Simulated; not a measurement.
## Run report: Ta2Si, geometry relaxation (part 1 of 2)

The run: geometry relaxation of Ta2Si (I4/mcm, 6 atoms in the cell). Method and program: DFT LDA, scalar-relativistic, plane waves, PAW, no spin polarisation.

The structure derives from a Materials Project entry. It belongs to a series of runs on one base structure; here: cell and atoms relaxed tightly for response.

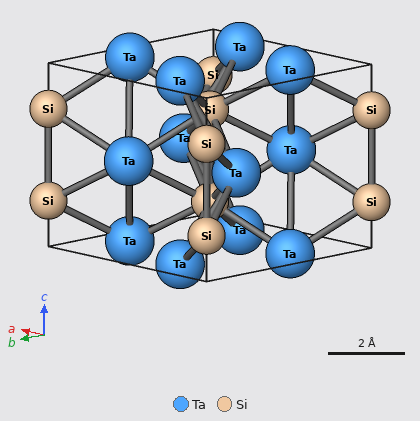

Fig. 1: The input geometry (ball-and-stick view of the cell 2 times as large as that of the calculation, set on its symmetry axes, seen at an oblique angle). An atom can appear more than once, as a periodic image. Near neighbours in the periodic cell (some may lie outside the picture): Ta has 4 Si at 2.60 Å and 3 Ta at 2.81 to 2.92 Å; Si has 2 Si at 2.50 Å and 8 Ta at 2.60 Å.

## The input
```yaml
crystal:
  lattice:
    - [-3.046356655, 3.046356655, 2.504751896]
    - [3.046356655, -3.046356655, 2.504751896]
    - [3.046356655, 3.046356655, -2.504751896]
  atoms:
    - { symbol: Ta, position: [0.6629488229, 0.8370511771, 0.5] }
    - { symbol: Ta, position: [0.8370511771, 0.3370511771, 0.1741023542] }
    - { symbol: Ta, position: [0.3370511771, 0.1629488229, 0.5] }
    - { symbol: Ta, position: [0.1629488229, 0.6629488229, 0.8258976458] }
    - { symbol: Si, position: [0.25, 0.25, 0.0] }
    - { symbol: Si, position: [0.75, 0.75, 0.0] }
basis:
  ecutwfc: 420
kpoints:
  mp_grid: { grid: [12, 12, 12] }
hamiltonian:
  xc: lda
scf:
  occupations: { method: fermi_dirac, width: 0.15 }
output:
  forces: true
  stress: true
  eigenvalues: true
relax:
  adjacent_minimum: "off"
  f_tol: 0.001
  max_steps: 60
  cell: { stress_tol: 0.01 }
```

Run as:
```bash
dft run input.yaml --threads 4 --pin off --max-ram 12288MiB --backend cpu --events-out ev --progress --plain --runs-dir out
```

## What the program printed
```
band count auto-derived: 37 (N_el = 60.0; filled up to band 30; 36 by the electrons, moments and atoms)
Engine: dft, x86_64-unknown-linux-gnu
Pseudopotentials: kind: paw
Pseudopotential: Ta, paw, valence charge 13, recommended cutoff 420 eV (normal), Ta.paw
Pseudopotential: Si, paw, valence charge 4, recommended cutoff 420 eV (normal), Si.paw
Functional definition: SPW92
  exchange = slater_x
  correlation = pw_c
Crystal: 6 atoms, lattice volume = 92.979 Å³
Basis set: ecut = 420 eV, 1833 PW (Γ)
Bands: 37, of which v1, the nominal top of the filled ones, is band 30 counted from 1 (29 counted from 0)
Symmetry: 16 space group operations
Space group: I4/mcm (ITA 140), of the structure as read, at distance tolerance 4.5e-5 Å
k-points: 163 of 1728
Non-local potential: Ta, projectors of the file, l = 0: 3, l = 1: 2, l = 2: 2, l = 3: 1
Non-local potential: Si, projectors of the file, l = 0: 2, l = 1: 2, l = 2: 2
PAW form: soft (Blöchl's): semilocal exchange-correlation on the pseudo side does not see the compensation charge
PAW frozen core: Ta, regenerated for the run's functional, and the local potential with it (the file was generated under x = pbe(κ = 0.804, μ = 0.2195149727645171), c = pbe(β = 0.06672455060314922))
PAW frozen core: Si, regenerated for the run's functional, and the local potential with it (the file was generated under x = pbe(κ = 0.804, μ = 0.2195149727645171), c = pbe(β = 0.06672455060314922))
PAW one-centre angular grid: Ta, 590 points (default); XC on 64 Gauss nodes
PAW one-centre angular grid: Si, 110 points (default); XC on 64 Gauss nodes
Initial density: superposition of atomic densities (neutral atoms: chi_scale 0, normalization atom), corrected by the library's trained network
Initial wavefunctions: pseudopotential atomic-orbital guess
Functional: x = slater, c = lda
SCF iter   1: F=—  HF=-39951.385406 eV  |F-HF|=—  |Δ(HF+E_count)|=         —  Δρ=5.23e-3  dr2=1.84e-2  ethr=1.77e-3  ⟨swp⟩=5.3  Hψ=25127  notcnv=0
preconditioner: auto → Kerker (q_TF=auto, 2.536 Å⁻¹)  [metal: Δε(μ)=0.013 eV  Ē_g=5.746 eV  σ=0.150 eV  W_gap=0.02  n_scr=18 (ndim 8)  ℏωp=20.4 eV  f_vac=0.000  D(μ)=3.51/eV (n_scr^D=18)]
SCF iter   2: F=—  HF=-39951.382480 eV  |F-HF|=—  |Δ(HF+E_count)|=   2.93e-3  Δρ=3.08e-3  dr2=5.68e-3  ethr=3.06e-5  ⟨swp⟩=2.0  Hψ=8247  notcnv=0
SCF iter   3: F=—  HF=-39951.381385 eV  |F-HF|=—  |Δ(HF+E_count)|=   1.09e-3  Δρ=4.18e-4  dr2=1.30e-4  ethr=9.47e-6  ⟨swp⟩=2.1  Hψ=7576  notcnv=0
SCF iter   4: F=—  HF=-39951.381348 eV  |F-HF|=—  |Δ(HF+E_count)|=   3.71e-5  Δρ=6.81e-5  dr2=2.19e-6  ethr=2.17e-7  ⟨swp⟩=2.0  Hψ=8450  notcnv=0
SCF iter   5: F=—  HF=-39951.381346 eV  |F-HF|=—  |Δ(HF+E_count)|=   1.48e-6  Δρ=6.56e-6  dr2=6.29e-8  ethr=3.65e-9  ⟨swp⟩=2.0  Hψ=8681  notcnv=0
SCF iter   6: F=-39951.381346 eV  HF=-39951.381346 eV  |F-HF|=3.99e-9  |Δ(HF+E_count)|=   1.42e-8  Δρ=1.63e-6  dr2=4.94e-9  ethr=1.05e-10  ⟨swp⟩=3.2  Hψ=22951  notcnv=0
SCF 1 converged in 6 iterations: F = -39951.381346 eV  dr2 = 4.94e-9
  greatest PAW one-centre occupation: 1.000 electrons in one spin orbital (limit 2), on the Ta atom at site 3 (counted from 0), in its partial waves of l = 0
relax step   1: F+E_penalty+E_count = -39951.38134613 eV  Δ(F+E_penalty+E_count) = +0.000e0 eV  max|allowed force component| = 5.995e-2 eV/Å  Δτ_max = 0.0000 Å  P = +0.168 GPa  Ω = 92.979 Å³  (6 SCF iters, dr2 threshold 1.00e-7 eV, accepted)
Crystal: 6 atoms, lattice volume = 92.866 Å³
Initial density: handed on by an earlier stage of this run
Initial wavefunctions: those handed on with the density
iter 1 solved again at ethr=9.32e-6 eV; its pass at ethr=3.10e-3 eV (dr2=5.59e-3 eV) is discarded
SCF iter   1: F=—  HF=-39951.379913 eV  |F-HF|=—  |Δ(HF+E_count)|=         —  Δρ=1.82e-3  dr2=5.34e-3  ethr=9.32e-6  ⟨swp⟩=2.0  Hψ=25781  notcnv=0
preconditioner: auto → Kerker (q_TF=auto, 2.537 Å⁻¹)  [metal: Δε(μ)=0.003 eV  Ē_g=5.760 eV  σ=0.150 eV  W_gap=0.01  n_scr=18 (ndim 8)  ℏωp=20.4 eV  f_vac=0.000  D(μ)=3.64/eV (n_scr^D=34)]
SCF iter   2: F=—  HF=-39951.378968 eV  |F-HF|=—  |Δ(HF+E_count)|=   9.45e-4  Δρ=1.05e-3  dr2=1.87e-3  ethr=8.90e-6  ⟨swp⟩=1.0  Hψ=6032  notcnv=0
SCF iter   3: F=—  HF=-39951.378451 eV  |F-HF|=—  |Δ(HF+E_count)|=   5.17e-4  Δρ=1.26e-4  dr2=1.46e-5  ethr=3.12e-6  ⟨swp⟩=2.0  Hψ=7987  notcnv=0
SCF iter   4: F=—  HF=-39951.378451 eV  |F-HF|=—  |Δ(HF+E_count)|=   2.99e-7  Δρ=1.53e-5  dr2=1.85e-7  ethr=3.74e-10  ⟨swp⟩=5.9  Hψ=31340  notcnv=0
SCF iter   5: F=-39951.378451 eV  HF=-39951.378451 eV  |F-HF|=2.44e-9  |Δ(HF+E_count)|=   5.05e-8  Δρ=3.28e-6  dr2=7.76e-9  ethr=3.08e-10  ⟨swp⟩=2.7  Hψ=20253  notcnv=0
SCF 2 converged in 5 iterations: F = -39951.378451 eV  dr2 = 7.76e-9
relax step   2: F+E_penalty+E_count = -39951.37845136 eV  Δ(F+E_penalty+E_count) = +2.895e-3 eV  max|allowed force component| = 1.278e-1 eV/Å  Δτ_max = 0.0145 Å  P = +0.297 GPa  Ω = 92.866 Å³  energy of the carried Pulay correction = +3.667e-5 eV  (5 SCF iters, dr2 threshold 2.25e-7 eV, rejected (line search))
Crystal: 6 atoms, lattice volume = 93.056 Å³
Basis set: ecut = 420 eV, 1849 PW (Γ)
iter 1 solved again at ethr=4.17e-6 eV; its pass at ethr=3.10e-3 eV (dr2=2.50e-3 eV) is discarded
SCF iter   1: F=—  HF=-39951.382751 eV  |F-HF|=—  |Δ(HF+E_count)|=         —  Δρ=1.23e-3  dr2=2.36e-3  ethr=4.17e-6  ⟨swp⟩=2.0  Hψ=25768  notcnv=0
preconditioner: auto → Kerker (q_TF=auto, 2.536 Å⁻¹)  [metal: Δε(μ)=0.006 eV  Ē_g=5.762 eV  σ=0.150 eV  W_gap=0.01  n_scr=18 (ndim 8)  ℏωp=20.4 eV  f_vac=0.000  D(μ)=3.54/eV (n_scr^D=18)]
SCF iter   2: F=—  HF=-39951.382339 eV  |F-HF|=—  |Δ(HF+E_count)|=   4.13e-4  Δρ=7.08e-4  dr2=8.32e-4  ethr=3.93e-6  ⟨swp⟩=1.0  Hψ=6033  notcnv=0
SCF iter   3: F=—  HF=-39951.382107 eV  |F-HF|=—  |Δ(HF+E_count)|=   2.32e-4  Δρ=8.30e-5  dr2=6.59e-6  ethr=1.39e-6  ⟨swp⟩=2.0  Hψ=7974  notcnv=0
SCF iter   4: F=—  HF=-39951.382109 eV  |F-HF|=—  |Δ(HF+E_count)|=   1.97e-6  Δρ=1.18e-5  dr2=1.05e-7  ethr=1.10e-8  ⟨swp⟩=2.1  Hψ=9042  notcnv=0
SCF iter   5: F=—  HF=-39951.382108 eV  |F-HF|=—  |Δ(HF+E_count)|=   9.03e-7  Δρ=2.43e-6  dr2=4.50e-9  ethr=1.76e-10  ⟨swp⟩=2.2  Hψ=9645  notcnv=0
SCF iter   6: F=—  HF=-39951.382108 eV  |F-HF|=—  |Δ(HF+E_count)|=  9.53e-10  Δρ=3.81e-7  dr2=9.68e-11  ethr=7.50e-12  ⟨swp⟩=2.0  Hψ=10013  notcnv=0
SCF iter   7: F=-39951.382108 eV  HF=-39951.382108 eV  |F-HF|=7.28e-12  |Δ(HF+E_count)|=  5.82e-11  Δρ=5.32e-8  dr2=1.58e-12  ethr=1.00e-12  ⟨swp⟩=5.2  Hψ=29789  notcnv=0
SCF 3 converged in 7 iterations: F = -39951.382108 eV  dr2 = 1.58e-12
relax step   3: F+E_penalty+E_count = -39951.38210775 eV  Δ(F+E_penalty+E_count) = -7.616e-4 eV  max|allowed force component| = 7.164e-4 eV/Å  Δτ_max = 0.0046 Å  P = -0.086 GPa  Ω = 93.056 Å³  energy of the carried Pulay correction = -2.479e-5 eV  (7 SCF iters, accepted)
Crystal: 6 atoms, lattice volume = 93.016 Å³
iter 1 solved again at ethr=8.36e-10 eV; its pass at ethr=3.10e-3 eV (dr2=5.02e-7 eV) is discarded
SCF iter   1: F=—  HF=-39951.382130 eV  |F-HF|=—  |Δ(HF+E_count)|=         —  Δρ=1.72e-5  dr2=4.68e-7  ethr=8.36e-10  ⟨swp⟩=3.0  Hψ=32185  notcnv=0
preconditioner: auto → Kerker (q_TF=auto, 2.536 Å⁻¹)  [metal: Δε(μ)=0.005 eV  Ē_g=5.761 eV  σ=0.150 eV  W_gap=0.01  n_scr=18 (ndim 8)  ℏωp=20.4 eV  f_vac=0.000  D(μ)=3.54/eV (n_scr^D=34)]
SCF iter   2: F=—  HF=-39951.382130 eV  |F-HF|=—  |Δ(HF+E_count)|=   7.29e-8  Δρ=9.85e-6  dr2=1.46e-7  ethr=7.80e-10  ⟨swp⟩=1.3  Hψ=6091  notcnv=0
SCF iter   3: F=-39951.382130 eV  HF=-39951.382130 eV  |F-HF|=2.13e-9  |Δ(HF+E_count)|=   3.20e-8  Δρ=1.34e-6  dr2=2.97e-9  ethr=3.54e-11  ⟨swp⟩=3.0  Hψ=24195  notcnv=0
SCF 4 converged in 3 iterations: F = -39951.382130 eV  dr2 = 2.97e-9
relax step   4: F+E_penalty+E_count = -39951.38212961 eV  Δ(F+E_penalty+E_count) = -2.185e-5 eV  max|allowed force component| = 3.515e-4 eV/Å  Δτ_max = 0.0000 Å  P = +0.015 GPa  Ω = 93.016 Å³  energy of the carried Pulay correction = -1.188e-5 eV  (3 SCF iters, dr2 threshold 2.12e-8 eV, accepted)
Crystal: 6 atoms, lattice volume = 93.022 Å³
iter 1 solved again at ethr=3.02e-11 eV; its pass at ethr=3.10e-3 eV (dr2=1.81e-8 eV) is discarded
SCF iter   1: F=—  HF=-39951.382128 eV  |F-HF|=—  |Δ(HF+E_count)|=         —  Δρ=4.12e-6  dr2=1.64e-8  ethr=3.02e-11  ⟨swp⟩=3.0  Hψ=33159  notcnv=0
preconditioner: auto → Kerker (q_TF=auto, 2.536 Å⁻¹)  [metal: Δε(μ)=0.005 eV  Ē_g=5.761 eV  σ=0.150 eV  W_gap=0.01  n_scr=18 (ndim 8)  ℏωp=20.4 eV  f_vac=0.000  D(μ)=3.54/eV (n_scr^D=18)]
SCF iter   2: F=—  HF=-39951.382128 eV  |F-HF|=—  |Δ(HF+E_count)|=   2.40e-9  Δρ=2.46e-6  dr2=6.62e-9  ethr=2.73e-11  ⟨swp⟩=1.0  Hψ=6031  notcnv=0
SCF iter   3: F=-39951.382128 eV  HF=-39951.382128 eV  |F-HF|=6.55e-11  |Δ(HF+E_count)|=   1.84e-9  Δρ=3.03e-7  dr2=1.00e-10  ethr=1.51e-12  ⟨swp⟩=3.2  Hψ=22369  notcnv=0
SCF 5 converged in 3 iterations: F = -39951.382128 eV  dr2 = 1.00e-10
relax step   5: F+E_penalty+E_count = -39951.38212797 eV  Δ(F+E_penalty+E_count) = +1.632e-6 eV  max|allowed force component| = 1.155e-5 eV/Å  Δτ_max = 0.0000 Å  P = +0.000 GPa  Ω = 93.022 Å³  energy of the carried Pulay correction = -1.387e-5 eV  (3 SCF iters, dr2 threshold 9.08e-10 eV, accepted)
Initial wavefunctions: pseudopotential atomic-orbital guess (no wavefunctions were taken with the density)
iter 1 solved again at ethr=2.11e-7 eV; its pass at ethr=3.10e-3 eV (dr2=1.26e-4 eV) is discarded
SCF iter   1: F=—  HF=-39951.382138 eV  |F-HF|=—  |Δ(HF+E_count)|=         —  Δρ=7.35e-5  dr2=1.05e-7  ethr=2.11e-7  ⟨swp⟩=3.1  Hψ=39963  notcnv=0
SCF iter   2: F=—  HF=-39951.382140 eV  |F-HF|=—  |Δ(HF+E_count)|=   2.48e-6  Δρ=3.73e-5  dr2=2.70e-8  ethr=1.74e-10  ⟨swp⟩=2.7  Hψ=11449  notcnv=0
SCF iter   3: F=—  HF=-39951.382141 eV  |F-HF|=—  |Δ(HF+E_count)|=   5.83e-7  Δρ=1.07e-6  dr2=3.67e-10  ethr=4.50e-11  ⟨swp⟩=1.0  Hψ=6031  notcnv=0
SCF iter   4: F=—  HF=-39951.382141 eV  |F-HF|=—  |Δ(HF+E_count)|=  2.69e-10  Δρ=1.79e-7  dr2=5.42e-11  ethr=1.00e-12  ⟨swp⟩=2.0  Hψ=8162  notcnv=0
SCF iter   5: F=—  HF=-39951.382141 eV  |F-HF|=—  |Δ(HF+E_count)|=  1.46e-11  Δρ=4.73e-8  dr2=3.80e-12  ethr=1.00e-12  ⟨swp⟩=1.0  Hψ=6031  notcnv=0
SCF iter   6: F=-39951.382141 eV  HF=-39951.382141 eV  |F-HF|=7.28e-12  |Δ(HF+E_count)|=  7.28e-12  Δρ=6.42e-9  dr2=2.98e-14  ethr=1.00e-12  ⟨swp⟩=5.9  Hψ=25744  notcnv=0
SCF 6 converged in 6 iterations: F = -39951.382141 eV  dr2 = 2.98e-14
relax step   6: F+E_penalty+E_count = -39951.38214067 eV  Δ(F+E_penalty+E_count) = -1.270e-5 eV  max|allowed force component| = 1.515e-5 eV/Å  Δτ_max = 0.0000 Å  P = +0.000 GPa  Ω = 93.022 Å³  stress off target by 1.54e-3 GPa  SCF on the basis re-selected at this cell (its energy is not comparable with the rows above)  (6 SCF iters)
```

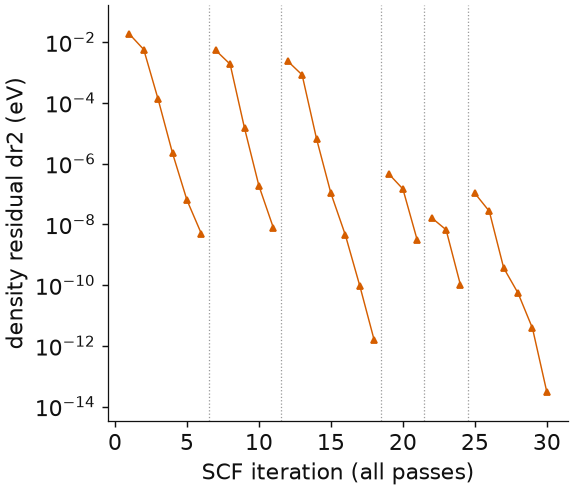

Fig. 2: Convergence of the self-consistent field: density residual dr2 against the SCF iteration. The dotted lines part the SCF passes of the relaxation: geometry steps, rejected trials and re-solves on a re-selected basis. The 6 passes take 3 to 7 iterations each, 30 in all.

The LDA cell relaxation behind this (6 atoms in its input) needed 23 s on 4 threads of Intel Xeon 6975P-C (Granite Rapids), with a peak memory of 0.76 GiB. The host was shared, and the program was a development build.
